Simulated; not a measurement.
# Bands by layer and vacuum level of the (111) face of CsCl-type RuSi (slab Ru8Si9), part 3 of 4

Wanted: the bands by layer, the work function or ionisation potential, and valence spectra of the (111) face of CsCl-type RuSi (slab Ru8Si9).

DFT, PBEsol, plane-wave PAW, default files, scalar-relativistic (the session's first sound run).

So far, work function, upper face (eV): step 3 (relaxing the atoms) 5.04; step 4 (layer-resolved bands, DOS and potential) 5.04.

### 5. With spin–orbit coupling

This step: DFT, PBEsol, plane-wave PAW, default files, with spin-orbit coupling.

Spin–orbit coupling splits and shifts levels of heavy atoms, so the bands are solved again with spinors.

File input.yaml:

```yaml
crystal:
  lattice:
    - [4.1240222094, 0.0, 0.0]
    - [2.0620111047, 3.5715079991, 0.0]
    - [0.0, 0.0, 26.4690001344]
  atoms:
    - { symbol: Si, position: [0.3333333333, 0.3333333333, 0.7508743553] }
    - { symbol: Ru, position: [0.6666666667, 0.6666666667, 0.7192866005] }
    - { symbol: Si, position: [0.0, 0.0, 0.6971132505] }
    - { symbol: Ru, position: [0.3333333333, 0.3333333333, 0.6573431724] }
    - { symbol: Si, position: [0.6666666667, 0.6666666667, 0.6281217723] }
    - { symbol: Ru, position: [0.0, 0.0, 0.595411142] }
    - { symbol: Si, position: [0.3333333333, 0.3333333333, 0.563607428] }
    - { symbol: Ru, position: [0.6666666667, 0.6666666667, 0.531803714] }
    - { symbol: Si, position: [0.0, 0.0, 0.5] }
    - { symbol: Ru, position: [0.3333333333, 0.3333333333, 0.468196286] }
    - { symbol: Si, position: [0.6666666667, 0.6666666667, 0.436392572] }
    - { symbol: Ru, position: [0.0, 0.0, 0.404588858] }
    - { symbol: Si, position: [0.3333333333, 0.3333333333, 0.3718782277] }
    - { symbol: Ru, position: [0.6666666667, 0.6666666667, 0.3426568276] }
    - { symbol: Si, position: [0.0, 0.0, 0.3028867495] }
    - { symbol: Ru, position: [0.3333333333, 0.3333333333, 0.2807133995] }
    - { symbol: Si, position: [0.6666666667, 0.6666666667, 0.2491256447] }
kpoints:
  mp_grid: { grid: [12, 12, 1] }
  band_path:
    path:
      - [0.6666666666667, 0.3333333333333, 0.0]
      - [0.0, 0.0, 0.0]
      - [0.5, 0.0, 0.0]
      - [0.6666666666667, 0.3333333333333, 0.0]
    npoints: 20
scf:
  occupations: { method: fermi_dirac, width: 0.05 }
  n_extra_bands: 28
hamiltonian:
  xc: pbesol
  pseudopotentials: { kind: paw_fr }
output:
  forces: true
  write_potential: true
  volumetric_format: []
  fatbands: true
magnetization:
  noncollinear: true
  spin_orbit: true
```

The run is started by

```bash
$ dft run input.yaml --threads 4 --pin off --max-ram 14336MiB --backend cpu --events-out ev --progress --plain --runs-dir out
```

Numbers of over 12 decimals in the logs are rounded to 6 here.

Log:

```text
[...]
non-collinear run that drives no moment, with spin-orbit: no starting moment large enough to seed its density (crystal.atoms[].spin), no starting occupations that ask for one, no magnetisation constraint and no magnetic field, so the semilocal B_xc is pinned to zero
Crystal: 17 atoms, lattice volume = 389.861 Å³
Basis set: ecut = 420 eV, 7541 PW (Γ), exchange–correlation on 60×60×360 points (8 copies of the dense FFT grid, shifted against one another)
Bands: 192, of which v1, the nominal top of the filled ones, is band 164 counted from 1 (163 counted from 0)
Symmetry: 12 space group operations + 12 with time reversal
[...]
k-points: 19 of 144
Projection manifold: j_resolved (fully-relativistic pseudo-atomic orbitals)
[...]
SCF iter   1: F=—  HF=-52152.660625 eV  |F-HF|=—  |Δ(HF+E_count)|=         —  Δρ=7.65e-2  dr2=2.79e1  dr2_m=0.00e0 (ungated)  ethr=3.10e-3  |M|=0.00e0 ∫|m|=0.00e0 μB  |m|>n=0.0e0 m-floor=0.0e0 τ_xc=0.0e0  β_m=1.00  ⟨swp⟩=9.6  Hψ=11010  notcnv=0  defer=96
[...]
spin=Noncollinear: LDOS preconditioning applied to the charge; magnetization (m_x, m_y, m_z) channels mix plain (no charge-response kernel on spin).
SCF iter   2: F=—  HF=-52154.570922 eV  |F-HF|=—  |Δ(HF+E_count)|=    1.91e0  Δρ=9.00e-2  dr2=3.83e1  dr2_m=0.00e0 (ungated)  ethr=3.10e-3  |M|=0.00e0 ∫|m|=0.00e0 μB  |m|>n=0.0e0 m-floor=0.0e0 τ_xc=0.0e0  β_m=0.67  ⟨swp⟩=4.3  Hψ=4746  notcnv=0  defer=298
[...]
SCF iter  10: F=-52146.274502 eV  HF=-52146.274502 eV  |F-HF|=3.84e-8  |Δ(HF+E_count)|=   1.79e-7  Δρ=3.48e-6  dr2=4.17e-8  dr2_m=0.00e0 (ungated)  ethr=6.10e-11  |M|=0.00e0 ∫|m|=0.00e0 μB  |m|>n=0.0e0 m-floor=0.0e0 τ_xc=0.0e0  ⟨swp⟩=25.6  Hψ=18422  notcnv=0
SCF 1 converged in 10 iterations: F = -52146.274502 eV  dr2 = 4.17e-8
[...]
SCF converged after 10 iterations
Magnetization: |M| = 0.0000 μB,  M = (+0.0000, +0.0000, +0.0000) μB
Absolute magnetization: 0.0000 μB (∫|m|)
  site 0: m = (+0.0000, +0.0000, +0.0000) μB, |m| = 0.0000 μB  (R = 1.02 Å)
  site 1: m = (+0.0000, +0.0000, +0.0000) μB, |m| = 0.0000 μB  (R = 1.00 Å)
  site 2: m = (+0.0000, +0.0000, +0.0000) μB, |m| = 0.0000 μB  (R = 1.01 Å)
  site 3: m = (+0.0000, +0.0000, +0.0000) μB, |m| = 0.0000 μB  (R = 1.02 Å)
  site 4: m = (+0.0000, +0.0000, +0.0000) μB, |m| = 0.0000 μB  (R = 1.00 Å)
  site 5: m = (+0.0000, +0.0000, +0.0000) μB, |m| = 0.0000 μB  (R = 1.04 Å)
  site 6: m = (+0.0000, +0.0000, +0.0000) μB, |m| = 0.0000 μB  (R = 1.02 Å)
  site 7: m = (+0.0000, +0.0000, +0.0000) μB, |m| = 0.0000 μB  (R = 1.04 Å)
  site 8: m = (+0.0000, +0.0000, +0.0000) μB, |m| = 0.0000 μB  (R = 1.04 Å)
  site 9: m = (+0.0000, +0.0000, +0.0000) μB, |m| = 0.0000 μB  (R = 1.04 Å)
  site 10: m = (+0.0000, +0.0000, +0.0000) μB, |m| = 0.0000 μB  (R = 1.02 Å)
  site 11: m = (+0.0000, +0.0000, +0.0000) μB, |m| = 0.0000 μB  (R = 1.04 Å)
  site 12: m = (+0.0000, +0.0000, +0.0000) μB, |m| = 0.0000 μB  (R = 1.00 Å)
  site 13: m = (+0.0000, +0.0000, +0.0000) μB, |m| = 0.0000 μB  (R = 1.02 Å)
  site 14: m = (+0.0000, +0.0000, +0.0000) μB, |m| = 0.0000 μB  (R = 1.01 Å)
  site 15: m = (+0.0000, +0.0000, +0.0000) μB, |m| = 0.0000 μB  (R = 1.00 Å)
  site 16: m = (+0.0000, +0.0000, +0.0000) μB, |m| = 0.0000 μB  (R = 1.02 Å)
Free energy (F): -52146.274502 eV
[...]
Internal energy: -52146.243951 eV  (E = F + TS)
E sigma→0 (E₀):  -52146.259226 eV
Entropy (-TS):   -0.030551 eV (-1.797 meV/atom)
Fermi energy:    7.895525 eV
[...]
--- Forces (eV/Å), atoms counted from 1 ---
  atom   1  Si    -0.00000000     0.00000000    -0.00599732
  atom   2  Ru    -0.00000000     0.00000000    -0.00055353
  atom   3  Si     0.00000000     0.00000000     0.00487022
  atom   4  Ru    -0.00000000     0.00000000     0.00624746
  atom   5  Si    -0.00000000    -0.00000000     0.00302575
  atom   6  Ru     0.00000000    -0.00000000    -0.29912569
  atom   7  Si     0.00000000    -0.00000000    -0.01897723
  atom   8  Ru     0.00000000    -0.00000000    -0.15976708
  atom   9  Si    -0.00000000    -0.00000000     0.00000000
  atom  10  Ru     0.00000000     0.00000000     0.15976708
  atom  11  Si     0.00000000     0.00000000     0.01897723
  atom  12  Ru     0.00000000     0.00000000     0.29912569
  atom  13  Si    -0.00000000     0.00000000    -0.00302575
  atom  14  Ru    -0.00000000    -0.00000000    -0.00624746
  atom  15  Si     0.00000000    -0.00000000    -0.00487022
  atom  16  Ru    -0.00000000    -0.00000000     0.00055353
  atom  17  Si     0.00000000    -0.00000000     0.00599732
  max |Σ_I F_I| component: 2.78e-17 eV/Å
--- Band table (eV; the first three rows and the last of 19) ---
  k-point 0: bands = [... 160 lower, 8.4802, 8.4802, 8.5384, 8.5384, 8.6416, 8.6416, 9.4368, 9.4368, ... 24 higher]
  k-point 1: bands = [... 160 lower, 8.2179, 8.2179, 8.4654, 8.4654, 8.7938, 8.7938, 9.5918, 9.5918, ... 24 higher]
  k-point 2: bands = [... 160 lower, 8.2901, 8.2901, 8.3607, 8.3607, 8.7297, 8.7297, 9.0702, 9.0702, ... 24 higher]
  k-point 18: bands = [... 160 lower, 6.4792, 6.4792, 7.5780, 7.5780, 7.6322, 7.6322, 8.6613, 8.6613, ... 24 higher]
```

Run time: 24 min. Hardware: 4 threads of Arm Neoverse V1, shared host; peak memory 6.4 GiB; 1.6 h of CPU time.

Numbers from this step:

```
free energy               : -52146.2745 eV
energy at zero smearing   : -52146.2592 eV
smearing term TS          : 0.03055 eV
Fermi energy              : 7.896 eV
work function, upper face : 5.042 eV
work function, lower face : 5.042 eV
```

Electronic bands along the path, in eV, zero at the Fermi level; # counts the bands kept:

```csv
point,#53,#54,#55,#56,#57,#58,#59,#60
K,-1.47,-1.47,-1.42,-1.42,-0.32,-0.32,-0.26,-0.26
Γ,-0.11,-0.11,0.58,0.58,0.64,0.64,0.75,0.75
M,-1.17,-1.17,-1.05,-1.05,-0.66,-0.66,-0.37,-0.37
K,-1.47,-1.47,-1.42,-1.42,-0.32,-0.32,-0.26,-0.26
```

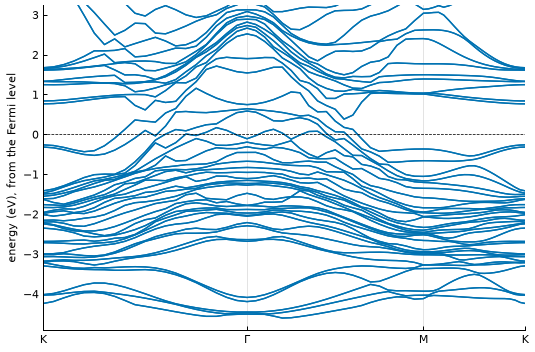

Electronic bands along the path.

The two runs compared:

```csv
quantity,this run,base run,difference
"work function, upper face (eV)",5.0415,5.0428,-0.00130
"work function, lower face (eV)",5.0415,5.0428,-0.00130
```

Of the bands kept, 8 cross the Fermi level on this path (spinor bands, one electron each).

### 6. Before relaxation

This step: DFT, PBEsol, plane-wave PAW, default files, scalar-relativistic.

The unrelaxed cell shows how much of the result comes from relaxation.

File input.yaml:

```yaml
crystal:
  lattice:
    - [4.1240222094, 0.0, 0.0]
    - [2.0620111047, 3.5715079991, 0.0]
    - [0.0, 0.0, 26.4690001344]
  atoms:
    - { symbol: Si, position: [0.333333333, 0.333333333, 0.754429711] }
    - { symbol: Ru, position: [0.666666667, 0.666666667, 0.722625998] }
    - { symbol: Si, position: [0.0, 0.0, 0.690822284] }
    - { symbol: Ru, position: [0.333333333, 0.333333333, 0.65901857] }
    - { symbol: Si, position: [0.666666667, 0.666666667, 0.627214856] }
    - { symbol: Ru, position: [0.0, 0.0, 0.595411142] }
    - { symbol: Si, position: [0.333333333, 0.333333333, 0.563607428] }
    - { symbol: Ru, position: [0.666666667, 0.666666667, 0.531803714] }
    - { symbol: Si, position: [0.0, 0.0, 0.5] }
    - { symbol: Ru, position: [0.333333333, 0.333333333, 0.468196286] }
    - { symbol: Si, position: [0.666666667, 0.666666667, 0.436392572] }
    - { symbol: Ru, position: [0.0, 0.0, 0.404588858] }
    - { symbol: Si, position: [0.333333333, 0.333333333, 0.372785144] }
    - { symbol: Ru, position: [0.666666667, 0.666666667, 0.34098143] }
    - { symbol: Si, position: [0.0, 0.0, 0.309177716] }
    - { symbol: Ru, position: [0.333333333, 0.333333333, 0.277374002] }
    - { symbol: Si, position: [0.666666667, 0.666666667, 0.245570289] }
kpoints:
  mp_grid: { grid: [12, 12, 1] }
scf:
  occupations: { method: fermi_dirac, width: 0.05 }
  n_extra_bands: 14
hamiltonian:
  xc: pbesol
  pseudopotentials: { kind: paw }
output:
  forces: true
  write_potential: true
  volumetric_format: []
  dos:
    projected:
      site_lists:
        layer_1: [0]
        layer_2: [1]
        layer_3: [2]
        middle: [6, 7, 8, 9, 10]
        other_layers: [3, 4, 5, 11, 12, 13, 14, 15, 16]
    de: 0.05
    e_range: [-30, 12]
    method: { smearing: { sigma: 0.15, scheme: gaussian } }
  eigenstates:
    kpoints:
      - [-0.33333333, 0.33333333, 0.0]
      - [-0.375, 0.3125, 0.0]
      - [-0.41666667, 0.29166667, 0.0]
      - [-0.45833333, 0.27083333, 0.0]
      - [0.5, 0.25, 0.0]
      - [0.45833333, 0.22916667, 0.0]
      # [... 30 more points ...]
      - [-0.375, 0.25, 0.0]
      - [-0.35416667, 0.29166667, 0.0]
    e_range: [-8.0, 4.0]
    unfold:
      supercell_matrix: [[1, 0, 0], [0, 1, 0], [0, 0, 1]]
      layers:
        axis: 3
        edges: [0.09445, 0.356883, 0.388686, 0.611314, 0.643116, 0.905549]
```

Log:

```text
[...]
Crystal: 17 atoms, lattice volume = 389.861 Å³
Basis set: ecut = 420 eV, 7541 PW (Γ), exchange–correlation on 60×60×360 points (8 copies of the dense FFT grid, shifted against one another)
Bands: 96, of which v1, the nominal top of the filled ones, is band 82 counted from 1 (81 counted from 0)
Symmetry: 12 space group operations
[...]
k-points: 19 of 144
[...]
SCF iter   1: F=—  HF=-52133.714487 eV  |F-HF|=—  |Δ(HF+E_count)|=         —  Δρ=8.59e-3  dr2=5.10e-1  ethr=1.77e-3  ⟨swp⟩=10.2  Hψ=10098  notcnv=0  defer=22
[...]
SCF iter   9: F=-52133.648631 eV  HF=-52133.648631 eV  |F-HF|=6.60e-9  |Δ(HF+E_count)|=   2.19e-7  Δρ=2.90e-6  dr2=5.05e-8  ethr=6.10e-11  ⟨swp⟩=24.6  Hψ=17790  notcnv=0
SCF 1 converged in 9 iterations: F = -52133.648631 eV  dr2 = 5.05e-8
[...]
SCF converged after 9 iterations
Free energy (F): -52133.648631 eV
[...]
Internal energy: -52133.618401 eV  (E = F + TS)
E sigma→0 (E₀):  -52133.633516 eV
Entropy (-TS):   -0.030230 eV (-1.778 meV/atom)
Fermi energy:    7.902859 eV
[...]
--- Forces (eV/Å), atoms counted from 1 ---
  atom   1  Si     0.00000000     0.00000000    -0.24114076
  atom   2  Ru    -0.00000000     0.00000000    -0.98688364
  atom   3  Si    -0.00000000     0.00000000     0.96730056
  atom   4  Ru    -0.00000000     0.00000000    -0.42718662
  atom   5  Si     0.00000000     0.00000000     0.75763893
  atom   6  Ru    -0.00000000    -0.00000000    -0.27127147
  atom   7  Si    -0.00000000     0.00000000     0.13469527
  atom   8  Ru    -0.00000000    -0.00000000    -0.16241077
  atom   9  Si     0.00000000     0.00000000     0.00000000
  atom  10  Ru     0.00000000     0.00000000     0.16241077
  atom  11  Si     0.00000000    -0.00000000    -0.13469527
  atom  12  Ru    -0.00000000     0.00000000     0.27127147
  atom  13  Si     0.00000000    -0.00000000    -0.75763893
  atom  14  Ru     0.00000000    -0.00000000     0.42718662
  atom  15  Si    -0.00000000    -0.00000000    -0.96730056
  atom  16  Ru    -0.00000000    -0.00000000     0.98688364
  atom  17  Si     0.00000000    -0.00000000     0.24114076
  max |Σ_I F_I| component: 3.89e-16 eV/Å
--- Band table (eV; the first three rows and the last of 19) ---
  k-point 0: bands = [... 78 lower, 7.6343, 7.6343, 8.4190, 8.4190, 8.5994, 9.2738, 9.9900, 10.6393, ... 10 higher]
  k-point 1: bands = [... 78 lower, 7.5868, 7.8675, 8.0956, 8.3925, 8.7781, 9.4818, 9.9136, 10.0502, ... 10 higher]
  k-point 2: bands = [... 78 lower, 7.4298, 7.7973, 8.1964, 8.2961, 8.8246, 9.1031, 9.1440, 9.3648, ... 10 higher]
  k-point 18: bands = [... 78 lower, 6.3430, 6.4689, 6.4689, 7.6833, 7.6833, 8.8394, 8.8394, 8.9413, ... 10 higher]
```

The job ended after 49 s (4 threads; peak memory 1.7 GiB; 3.2 min of CPU time).

Numbers from this step:

```yaml
free_energy: -52133.6486 eV
energy_at_zero_smearing: -52133.6335 eV
smearing_term_ts: 0.03023 eV
fermi_energy: 7.903 eV
dos_at_the_fermi_level: 3.583 states/eV/cell
work_function_upper_face: 5.148 eV
work_function_lower_face: 5.148 eV
```

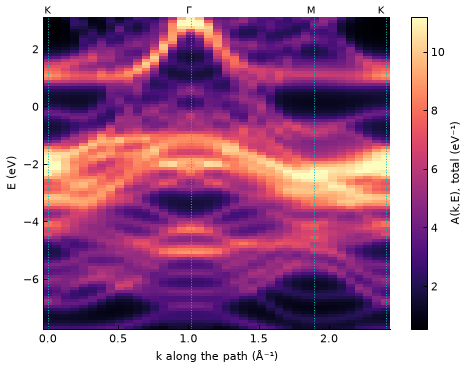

A(k,E), total over k along the path and E. Zero: Fermi level.

Peaks of A(k,E) at the labelled points: for each region the eleven nearest the zero at most, each over 6 % of that point's highest, and the highest may be left out; weight and spread sum the levels within three half widths or 0.3 eV, so near peaks share levels. Peaks of the spectral function, the first 40 of 95 rows:

```csv
point,weight on,E (eV),A (1/eV),weight near the peak,rms spread of levels (eV)
K,total,-6.04,5.012,5,0.29
K,total,-5.52,4.378,4,0.248
K,total,-4.44,6.993,7,0.194
K,total,-4.08,8.242,7,0.194
K,total,-3.16,10.02,9,0.234
K,total,-2.78,7.612,10,0.341
K,total,-2.34,10.92,12,0.298
K,total,-2.08,11.88,14,0.293
K,total,-1.82,11.13,16,0.334
K,total,-0.22,3.985,2,0
K,total,1.08,8.853,9,0.219
K,top,-6.78,0.664,0.4,0.243
K,top,-6.02,1.204,1.305,0.27
K,top,-5.52,1.291,1.207,0.247
K,top,-4.08,1.935,1.323,0.152
K,top,-3.12,2.689,2.076,0.19
K,top,-2.08,2.836,3.103,0.295
K,top,-1.54,3.426,3.571,0.268
K,top,-0.22,1.663,0.909,0
K,top,0.98,1.951,2.307,0.255
K,top,1.48,1.917,2.307,0.255
K,middle,-6.8,3.604,2.676,0.23
K,middle,-6.2,1.819,2.469,0.331
K,middle,-5.52,1.379,1.02,0.247
K,middle,-4.46,4.204,3.632,0.198
K,middle,-4.08,3.579,3.632,0.198
K,middle,-3.4,5.053,3.217,0.113
K,middle,-2.36,5.812,6.167,0.288
K,middle,-2.08,5.043,6.482,0.268
K,middle,-1.86,5.161,6.512,0.271
K,middle,-0.22,0.462,0.099,0
K,middle,1.08,4.465,3.599,0.146
Γ,total,-5.06,8.876,6,0.103
Γ,total,-4.28,8.623,6,0.137
Γ,total,-2.8,5.029,4,0.215
Γ,total,-2.16,9.104,9,0.22
Γ,total,-1.88,9.422,11,0.325
Γ,total,-1.08,8.68,8,0.245
Γ,total,-0.32,6.041,4,0.146
Γ,total,0.54,4.944,3,0.085
```

This run's widths, added to any smearing of the DOS itself: Gaussian 0.15 eV, Lorentzian 0.1 eV. Intensity against binding energy, zero at the Fermi level; values in % of the maximum within 13 eV:

```csv
binding energy (eV),21.2 eV,150 eV,400 eV,1486.7 eV,9251.7 eV
0,8.64,12.2,9.24,8.91,10.7
2,99.5,99.6,99.6,99.5,99.5
4,42.1,48.3,43.2,43.0,43.0
6,24.7,36.2,27.4,27.3,33.9
8,9.21,26.2,13.6,14.4,33.9
10,3.47,14.5,7.05,8.82,31.5
12,-,3.40,1.41,2.13,13.3
14,-,0.133,0.0879,0.0986,0.256
```

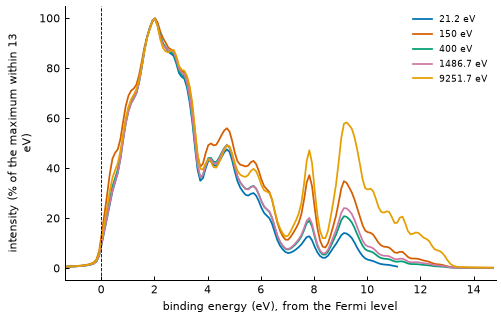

Intensity, plotted against binding energy.

The planar mean, electrostatic potential oscillates, so the rows of the table below give means over windows of 1.62 Å about each position, cut where the curve ends. Its maxima inside the range that stand out by 2 % of the span (Å: eV): 8.2: -11.3, 9.9: -11.5, 11.6: -11.7, 13.2: -11.6, 14.9: -11.7, 16.6: -11.5, 18.2: -11.3. Its minima: 7.4: -14.5, 9.0: -14.9, 10.7: -15.0, 12.4: -15.1, 14.1: -15.1, 15.7: -15.0, 17.5: -14.9, 19.1: -14.5.

From the Fermi level. Table of planar mean, electrostatic potential by z; means over each step:

```csv
z (Å),"planar mean, electrostatic potential (eV)"
0.81,5.15
2.43,5.15
4.05,5.08
5.67,0.642
7.29,-12.6
8.91,-13.5
10.53,-13.6
12.15,-13.7
13.77,-13.7
15.39,-13.6
17.01,-13.5
18.63,-13.2
20.25,-4.48
21.87,4.81
23.49,5.14
25.11,5.15
```

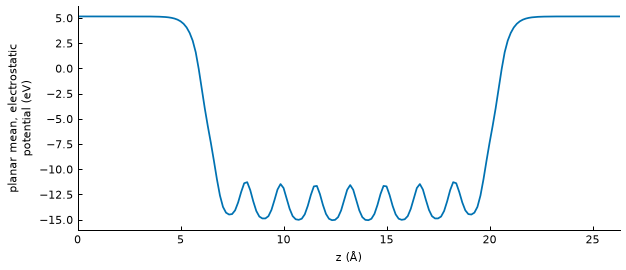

Planar mean, electrostatic potential against z.

Spectra as before, but with a recipe of its own (widths, and in some runs the light), which changes peak heights and what is resolved: Gaussian 0.15 eV, Lorentzian 0.1 eV plus 0 times the binding energy, linear light, analyser at 54.7°, emission 0° from the normal, Fermi edge at 77 K; some photon energies differ too.

Levels are drawn here with a half width of 0.2 eV, so heights of A(k,E) don't compare between steps with other widths.

Side by side:

```csv
quantity,this run,base run,difference
"work function, upper face (eV)",5.1479,5.0428,0.105
"work function, lower face (eV)",5.1479,5.0428,0.105
DOS at the Fermi level (states/eV/cell),3.583,3.6609,-0.0779
```

One result that differs is the work function, upper face, 5.15 eV against 5.04 eV.

(Continued in part 4 of 4.)

[Logs are printed without paths, hosts, clocks, repeated set-up lines and the standing remarks that a program may print on its own settings, such as how far it seeks lower states.]

[Hosts, paths, dates, database ids (printed as entryN), source tags and the programs' standing remarks are cut or masked in the printed files.]

[Maps of the electrostatic potential energy from the program leave out the sawtooth potential of an applied field or a dipole correction, so their vacuum need not be flat; work functions include it.]
